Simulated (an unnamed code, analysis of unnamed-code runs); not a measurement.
# A defect in a sheet: V_Br (site 1) in monolayer MoBr2O2, part 2 of 3

We look for the structure, spin, formation energy and gap states of neutral V_Br (site 1) in monolayer MoBr2O2. Model: a cell of 60 host atoms with 1 Br taken out.

unnamed code; plane-wave PAW DFT, PBE; supercells relaxed in a periodic cell with vacuum, the primitive cell and the final single points with the Coulomb interaction cut along the normal.

So far. Step 4 (Band edges against the vacuum level): The band edges were searched for over the zone, on the density of this mesh. The valence top lies 6.97 eV and the conduction bottom 5.52 eV below the vacuum level: a gap of 1.45 eV.

### Step 5. Relaxing the neutral defect

Level of this step: plane-wave PAW DFT, PBE, fully periodic cell with vacuum; relaxation of a defect in a monolayer at fixed charge, a uniform background where charged (unnamed code).

Atoms start from random displacements, so no symmetry is imposed. The relaxation runs in a plain periodic cell, 19 Å high against 37 Å with the cut-off, with 14 Å between the perfect sheet and its image; that is cheaper, but a defect with a dipole feels the field of its images there. The electron count is odd, and the moment is held at 1 μB.

Input file q0_M1.relax/input.yaml:

```yaml
crystal:
  lattice:
    - [15.53010861, 0.0, 0.0]
    - [0.0, 11.97294425, 0.0]
    - [0.0, 0.0, 19.0]
  atoms:
    - { symbol: Mo, position: [0.27169383, 0.32027034, 0.50000004] }
    - { symbol: Mo, position: [0.02169383, 0.03031159, 0.50000004] }
    - { symbol: Br, position: [0.00017393, -0.00074305, 0.37280306] }
    - { symbol: Br, position: [0.25017393, 0.01799164, 0.37280306] }
    - { symbol: Br, position: [0.50017336, 0.33259007, 0.62719694] }
    - { symbol: Br, position: [0.25017336, 0.01799186, 0.62719694] }
    - { symbol: O, position: [0.01203771, 0.17420212, 0.50000031] }
    - { symbol: O, position: [0.26203771, 0.17637981, 0.50000031] }
    - { symbol: O, position: [0.38365372, 0.00527883, 0.49999993] }
    - { symbol: O, position: [0.13365372, 0.01196976, 0.49999993] }
    - { symbol: Mo, position: [0.27169383, 0.65360367, 0.50000004] }
    - { symbol: Mo, position: [0.02169383, 0.36364492, 0.50000004] }
    - { symbol: Br, position: [0.00017393, 0.33259028, 0.37280306] }
    - { symbol: Br, position: [0.25017393, 0.35132498, 0.37280306] }
    - { symbol: Br, position: [0.25017336, 0.35132519, 0.62719694] }
    - { symbol: O, position: [0.01203771, 0.50753545, 0.50000031] }
    - { symbol: O, position: [0.26203771, 0.50971314, 0.50000031] }
    - { symbol: O, position: [0.38365372, 0.33861216, 0.49999993] }
    - { symbol: O, position: [0.13365372, 0.3453031, 0.49999993] }
    - { symbol: Mo, position: [0.27169383, 0.986937, 0.50000004] }
    - { symbol: Mo, position: [0.02169383, 0.69697826, 0.50000004] }
    - { symbol: Br, position: [0.00017393, 0.66592362, 0.37280306] }
    - { symbol: Br, position: [0.25017393, 0.68465831, 0.37280306] }
    - { symbol: Br, position: [0.50017336, 0.99925673, 0.62719694] }
    - { symbol: Br, position: [0.25017336, 0.68465853, 0.62719694] }
    - { symbol: O, position: [0.01203771, 0.84086878, 0.50000031] }
    - { symbol: O, position: [0.26203771, 0.84304648, 0.50000031] }
    - { symbol: O, position: [0.38365372, 0.6719455, 0.49999993] }
    - { symbol: O, position: [0.13365372, 0.67863643, 0.49999993] }
    - { symbol: Mo, position: [0.77169383, 0.32027034, 0.50000004] }
    - { symbol: Mo, position: [0.52169383, 0.03031159, 0.50000004] }
    - { symbol: Br, position: [0.50017393, -0.00074305, 0.37280306] }
    - { symbol: Br, position: [0.75017393, 0.01799164, 0.37280306] }
    - { symbol: Br, position: [1.00017336, 0.33259007, 0.62719694] }
    - { symbol: Br, position: [0.75017336, 0.01799186, 0.62719694] }
    - { symbol: O, position: [0.51203771, 0.17420212, 0.50000031] }
    - { symbol: O, position: [0.76203771, 0.17637981, 0.50000031] }
    - { symbol: O, position: [0.88365372, 0.00527883, 0.49999993] }
    - { symbol: O, position: [0.63365372, 0.01196976, 0.49999993] }
    - { symbol: Mo, position: [0.77169383, 0.65360367, 0.50000004] }
    - { symbol: Mo, position: [0.52169383, 0.36364492, 0.50000004] }
    - { symbol: Br, position: [0.50017393, 0.33259028, 0.37280306] }
    - { symbol: Br, position: [0.75017393, 0.35132498, 0.37280306] }
    - { symbol: Br, position: [1.00017336, 0.6659234, 0.62719694] }
    - { symbol: Br, position: [0.75017336, 0.35132519, 0.62719694] }
    - { symbol: O, position: [0.51203771, 0.50753545, 0.50000031] }
    - { symbol: O, position: [0.76203771, 0.50971314, 0.50000031] }
    - { symbol: O, position: [0.88365372, 0.33861216, 0.49999993] }
    - { symbol: O, position: [0.63365372, 0.3453031, 0.49999993] }
    - { symbol: Mo, position: [0.77169383, 0.986937, 0.50000004] }
    - { symbol: Mo, position: [0.52169383, 0.69697826, 0.50000004] }
    - { symbol: Br, position: [0.50017393, 0.66592362, 0.37280306] }
    - { symbol: Br, position: [0.75017393, 0.68465831, 0.37280306] }
    - { symbol: Br, position: [1.00017336, 0.99925673, 0.62719694] }
    - { symbol: Br, position: [0.75017336, 0.68465853, 0.62719694] }
    - { symbol: O, position: [0.51203771, 0.84086878, 0.50000031] }
    - { symbol: O, position: [0.76203771, 0.84304648, 0.50000031] }
    - { symbol: O, position: [0.88365372, 0.6719455, 0.49999993] }
    - { symbol: O, position: [0.63365372, 0.67863643, 0.49999993] }
basis:
  ecutwfc: 420
  xc_grid: 2
hamiltonian:
  xc: pbe
kpoints:
  mp_grid: { grid: [1, 1, 1] }
magnetization:
  spin_polarized: true
  initial_magnetization: 1
  spin_locking: { lock_magnetization: hard }
scf:
  occupations: { method: fixed }
  max_iter: 60
output:
  forces: true
relax:
  f_tol: 0.03
  max_steps: 80
  random_displacement: { amplitude: 0.03, seed: 5035 }
```

Launch:

```
$ dft run input.yaml --threads 4 --pin off --max-ram 10362MiB --backend cpu --events-out ev --progress --plain --runs-dir out
```

Numbers of over 12 decimals in the logs are rounded to 6 here.

The log of the run:

```text
[...]
Crystal: 59 atoms, lattice volume = 3532.881 Å³
Basis set: ecut = 420 eV, 69049 PW (Γ), exchange–correlation on 216×162×256 points (8 copies of the dense FFT grid, shifted against one another)
Bands: 296, of which v1, the nominal top of the filled ones, is band 237 counted from 1 (236 counted from 0)
Symmetry: 1 space group operations
k-points: 1
[...]
Starting moments: Σ|m| = 1 μB on 59 of 59 sites
[...]
SCF iter   1: F=—  HF=-137209.188363 eV  |F-HF|=—  |Δ(HF+E_count)|=         —  Δρ=4.68e-2 (↑4.57e-2 ↓4.68e-2)  dr2=3.93e2  dr2_m=8.15e-2  M=1.000 μB ∫|m|=1.055 μB  β_m=0.30  ethr=3.10e-3  ⟨swp⟩=6.0  Hψ=2302  notcnv=0  defer=104
[...]
spin=Collinear: Resta preconditioning applied to the charge; magnetization (m = ρ↑ − ρ↓) channel mixes plain (no charge-response kernel on spin).
SCF iter   2: F=—  HF=-137123.485120 eV  |F-HF|=—  |Δ(HF+E_count)|=    8.57e1  Δρ=1.14e-2 (↑1.14e-2 ↓1.09e-2)  dr2=1.15e1  dr2_m=1.09e-1  M=1.000 μB ∫|m|=1.076 μB  β_m=0.30  ethr=3.10e-3  ⟨swp⟩=3.5  Hψ=1408  notcnv=0  defer=111
[...]
SCF iter  16: F=-137121.514295 eV  HF=-137121.514295 eV  |F-HF|=1.66e-7  |Δ(HF+E_count)|=   2.54e-7  Δρ=2.09e-6 (↑1.81e-6 ↓2.09e-6)  dr2=2.82e-7  dr2_m=6.56e-8  M=1.000 μB ∫|m|=1.183 μB  ethr=6.20e-11  ⟨swp⟩=2.0  Hψ=1051  notcnv=0
SCF 1 converged in 16 iterations: F = -137121.514295 eV  dr2 = 2.82e-7
[...]
relax step   1: F+E_penalty+E_count = -137121.51429465 eV  Δ(F+E_penalty+E_count) = +0.000e0 eV  max|allowed force component| = 2.781e0 eV/Å  Δτ_max = 0.0000 Å  (16 SCF iters, dr2 threshold 2.25e-5 eV, accepted)
[...]
relax step   2: F+E_penalty+E_count = -137122.23491034 eV  Δ(F+E_penalty+E_count) = -7.206e-1 eV  max|allowed force component| = 1.389e0 eV/Å  Δτ_max = 0.1944 Å  (11 SCF iters, dr2 threshold 1.00e-4 eV, accepted)
relax step   3: F+E_penalty+E_count = -137122.44608094 eV  Δ(F+E_penalty+E_count) = -2.112e-1 eV  max|allowed force component| = 8.183e-1 eV/Å  Δτ_max = 0.2000 Å  (11 SCF iters, dr2 threshold 1.00e-4 eV, accepted)
relax step   4: F+E_penalty+E_count = -137122.48119087 eV  Δ(F+E_penalty+E_count) = -3.511e-2 eV  max|allowed force component| = 5.078e-1 eV/Å  Δτ_max = 0.1611 Å  (11 SCF iters, dr2 threshold 1.00e-4 eV, accepted)
relax step   5: F+E_penalty+E_count = -137122.52160817 eV  Δ(F+E_penalty+E_count) = -4.042e-2 eV  max|allowed force component| = 2.716e-1 eV/Å  Δτ_max = 0.0789 Å  (9 SCF iters, dr2 threshold 8.95e-5 eV, accepted)
relax step   6: F+E_penalty+E_count = -137122.53405209 eV  Δ(F+E_penalty+E_count) = -1.244e-2 eV  max|allowed force component| = 1.255e-1 eV/Å  Δτ_max = 0.1265 Å  (12 SCF iters, dr2 threshold 2.11e-5 eV, accepted)
relax step   7: F+E_penalty+E_count = -137122.48456451 eV  Δ(F+E_penalty+E_count) = +4.949e-2 eV  max|allowed force component| = 5.474e-1 eV/Å  Δτ_max = 0.2000 Å  (14 SCF iters, dr2 threshold 3.37e-6 eV, rejected (line search))
relax step   8: F+E_penalty+E_count = -137122.55166399 eV  Δ(F+E_penalty+E_count) = -1.761e-2 eV  max|allowed force component| = 4.635e-2 eV/Å  Δτ_max = 0.1000 Å  (15 SCF iters, accepted)
relax step   9: F+E_penalty+E_count = -137122.55393717 eV  Δ(F+E_penalty+E_count) = -2.273e-3 eV  max|allowed force component| = 2.927e-1 eV/Å  Δτ_max = 0.1000 Å  (16 SCF iters, accepted)
relax step  10: F+E_penalty+E_count = -137122.56027526 eV  Δ(F+E_penalty+E_count) = -6.338e-3 eV  max|allowed force component| = 7.810e-2 eV/Å  Δτ_max = 0.0360 Å  (10 SCF iters, dr2 threshold 1.17e-5 eV, accepted)
relax step  11: F+E_penalty+E_count = -137122.56760469 eV  Δ(F+E_penalty+E_count) = -7.329e-3 eV  max|allowed force component| = 1.106e-1 eV/Å  Δτ_max = 0.1078 Å  (15 SCF iters, accepted)
relax step  12: F+E_penalty+E_count = -137122.56555910 eV  Δ(F+E_penalty+E_count) = +2.046e-3 eV  max|allowed force component| = 5.080e-1 eV/Å  Δτ_max = 0.1338 Å  (16 SCF iters, rejected (line search))
relax step  13: F+E_penalty+E_count = -137122.57382188 eV  Δ(F+E_penalty+E_count) = -6.217e-3 eV  max|allowed force component| = 9.237e-2 eV/Å  Δτ_max = 0.0652 Å  (15 SCF iters, accepted)
relax step  14: F+E_penalty+E_count = -137122.57453243 eV  Δ(F+E_penalty+E_count) = -7.106e-4 eV  max|allowed force component| = 9.366e-2 eV/Å  Δτ_max = 0.0758 Å  (12 SCF iters, dr2 threshold 5.95e-6 eV, accepted)
relax step  15: F+E_penalty+E_count = -137122.57320661 eV  Δ(F+E_penalty+E_count) = +1.326e-3 eV  max|allowed force component| = 7.071e-2 eV/Å  Δτ_max = 0.0390 Å  (11 SCF iters, dr2 threshold 6.12e-6 eV, rejected (line search))
[...]
relax step  16: F+E_penalty+E_count = -137122.57725922 eV  Δ(F+E_penalty+E_count) = -2.727e-3 eV  max|allowed force component| = 2.567e-2 eV/Å  Δτ_max = 0.0188 Å  (14 SCF iters, accepted)
SCF converged after 14 iterations
Stability checked in part: among states of this total moment the steps that led to this state did not find it unstable. No probe was made; neither looks for a lower state of another moment (fixed_total_moment; see scf.lower_state_search)
Magnetization: 1.0000 μB (237.0000 up, 236.0000 down)
Absolute magnetization: 1.2507 μB (∫|ρ↑−ρ↓|, with the PAW one-centre terms)
[...]
Per-site moments (μB) at R_I (Å): [(7.458049586609961e-5, 0.713483), (5.1915004430475294e-5, 0.714315), (-0.000417426, 1.017542), [... 56 left out ...]
Free energy (F): -137122.577259 eV
[...]
Internal energy: -137122.577259 eV  (E = F + TS)
E sigma→0 (E₀):  -137122.577259 eV
Fermi energy:    -2.000628 (↑ -2.000628, ↓ -3.101183) eV
[...]
--- Forces (eV/Å), atoms counted from 1 ---
  atom   1  Mo    -0.01577374     0.01147163     0.00953022
  atom   2  Mo    -0.00252531     0.00369394     0.01773652
  [... 2 atoms left out ...]
  atom   5  Br    -0.00087425    -0.00490234     0.00700294
  [... 5 atoms left out ...]
  atom  11  Mo    -0.02567426    -0.01184876    -0.01510004
  [... 12 atoms left out ...]
  atom  24  Br    -0.00282656    -0.00134421     0.00043038
  atom  25  Br    -0.00325694     0.00080116     0.00748614
  [... 2 atoms left out ...]
  atom  28  O      0.00081835     0.00296903     0.00370273
  [... 17 atoms left out ...]
  atom  46  O      0.00142792    -0.00091696    -0.00287784
  [... 4 atoms left out ...]
  atom  51  Mo     0.00232863     0.00869219    -0.00828962
  [... 3 atoms left out ...]
  atom  55  Br     0.00421150    -0.00748730    -0.00085013
  atom  56  O     -0.00422109    -0.00349905     0.00266536
  [... 2 atoms left out ...]
  atom  59  O      0.01478588    -0.00105289     0.00283548
  max |Σ_I F_I| component: 4.01e-6 eV/Å
--- Relaxed structure (16 steps of the walk, 13 accepted, 0 SCFs on fresh bases) ---
  F+E_penalty+E_count = -137122.57725922 eV   max|allowed force component| = 2.567e-2 eV/Å
  atoms:
    - { symbol: Mo, position: [0.270285, 0.318335, 0.499390] }
    - { symbol: Mo, position: [0.020909, 0.027962, 0.504768] }
    [... 2 atoms left out ...]
    - { symbol: Br, position: [0.500248, 0.345143, 0.618267] }
    [... 5 atoms left out ...]
    - { symbol: Mo, position: [0.270779, 0.653658, 0.507359] }
    [... 12 atoms left out ...]
    - { symbol: Br, position: [0.501083, 0.987592, 0.619009] }
    - { symbol: Br, position: [0.274856, 0.692124, 0.635612] }
    [... 2 atoms left out ...]
    - { symbol: O, position: [0.397947, 0.668612, 0.505926] }
    [... 17 atoms left out ...]
    - { symbol: O, position: [0.503784, 0.501687, 0.479038] }
    [... 4 atoms left out ...]
    - { symbol: Mo, position: [0.505472, 0.704232, 0.471851] }
    [... 3 atoms left out ...]
    - { symbol: Br, position: [0.740194, 0.690613, 0.631159] }
    - { symbol: O, position: [0.503590, 0.849108, 0.479467] }
    [... 2 atoms left out ...]
    - { symbol: O, position: [0.603558, 0.669795, 0.509372] }
```

The job ended after 21 min (4 threads of Arm Neoverse V1, shared host; peak memory 5 GiB).

In the next tables energies count from the displaced start, and moves from the positions in the input.

Step by step:

```
step  energy less that of the first step (eV)  largest force component (eV/Å)
   1                                   0.0000                          2.7813
   2                                  -0.7206                          1.3892
   3                                  -0.9318                          0.8183
   4                                  -0.9669                          0.5078
   5                                  -1.0073                          0.2716
   6                                  -1.0198                          0.1255
   7                                  -0.9703                          0.5474
   8                                  -1.0374                          0.0464
   9                                  -1.0396                          0.2927
  10                                  -1.0460                          0.0781
  11                                  -1.0533                          0.1106
  12                                  -1.0513                          0.5080
  13                                  -1.0595                          0.0924
  14                                  -1.0602                          0.0937
  15                                  -1.0589                          0.0707
  16                                  -1.0630                          0.0257
```

Relaxation steps 7, 12, 15 were tried and not accepted.

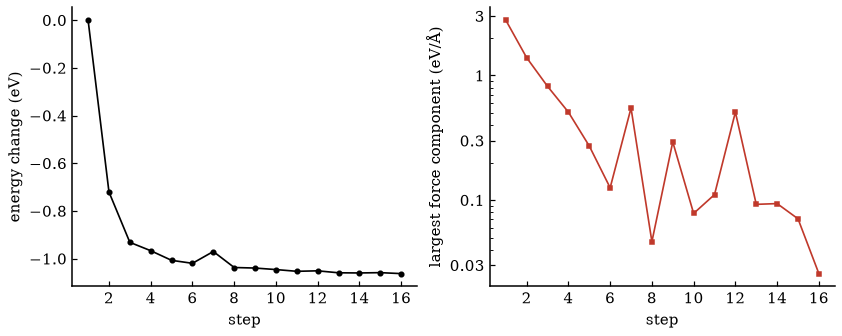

Energy and largest force along the relaxation.

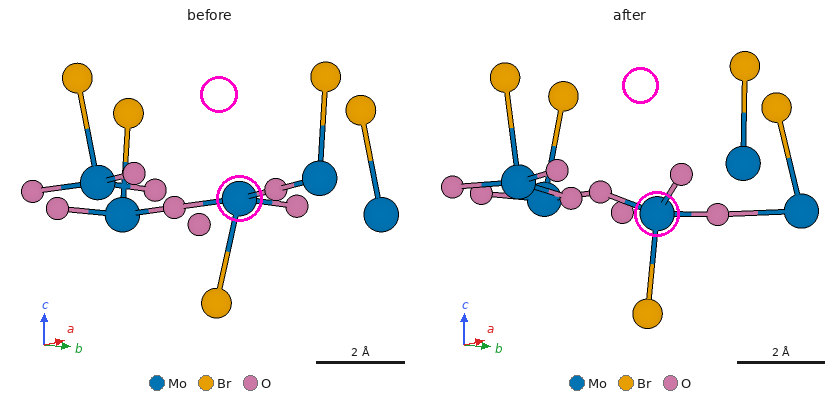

Before and after: the atoms that start within 5 Å of the centre. Mo51, which moves most, is ringed if it is among them. A ring with no atom in it marks the empty centre. Bonds to atoms that aren't drawn are left out.

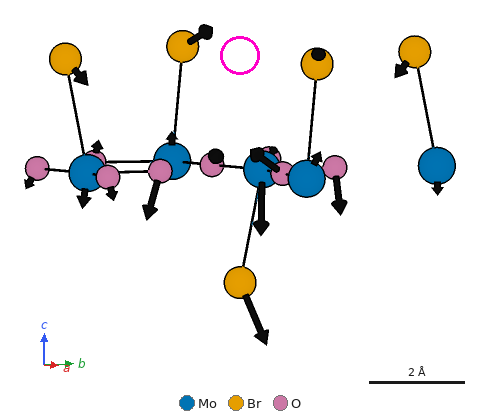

Displacements in the relaxation from the typed sites near the centre, exaggerated, the mean shift taken out; the longest in the cell stands for 0.60 Å. A ring marks the centre wherever it is empty. Bonds to atoms that aren't drawn are left out.

The atoms that moved most (Å, from the sites as typed, ahead of the random displacement, the mean shift of all atoms taken out):

```
atom      dx      dy      dz  length
Mo51  -0.249   0.088  -0.535   0.597
Br52   0.186   0.153  -0.491   0.547
 O59  -0.464  -0.104   0.178   0.508
Br25   0.387   0.091   0.159   0.428
 O46  -0.125  -0.069  -0.399   0.423
 O56  -0.128   0.100  -0.391   0.423
Br23   0.272  -0.002   0.083   0.284
Br42   0.010  -0.204  -0.179   0.272
```

The atoms nearest to the centre after the run:

```
atom  distance (Å)
 O59         2.755
 O28         2.798
Mo51         2.988
 O46         3.434
Br25         3.517
 O56         3.563
Br55         3.740
 Br5         3.844
Br24         3.854
```

With the common shift of the atoms taken out, the largest displacement is 0.60 Å, and the sheet with its defect is 0.65 Å thicker than the perfect one.

(Part 2 of 3 ends here.)

[Logs are printed without paths, hosts, clocks, repeated set-up lines and the standing remarks that a program may print on its own settings, such as how far it seeks lower states.]

[Hosts, paths, dates, database ids (printed as entryN), source tags and the programs' standing remarks are cut or masked in the printed files.]

[Maps of the electrostatic potential energy from the unnamed code leave out the sawtooth potential of an applied field or a dipole correction, so their vacuum need not be flat.]
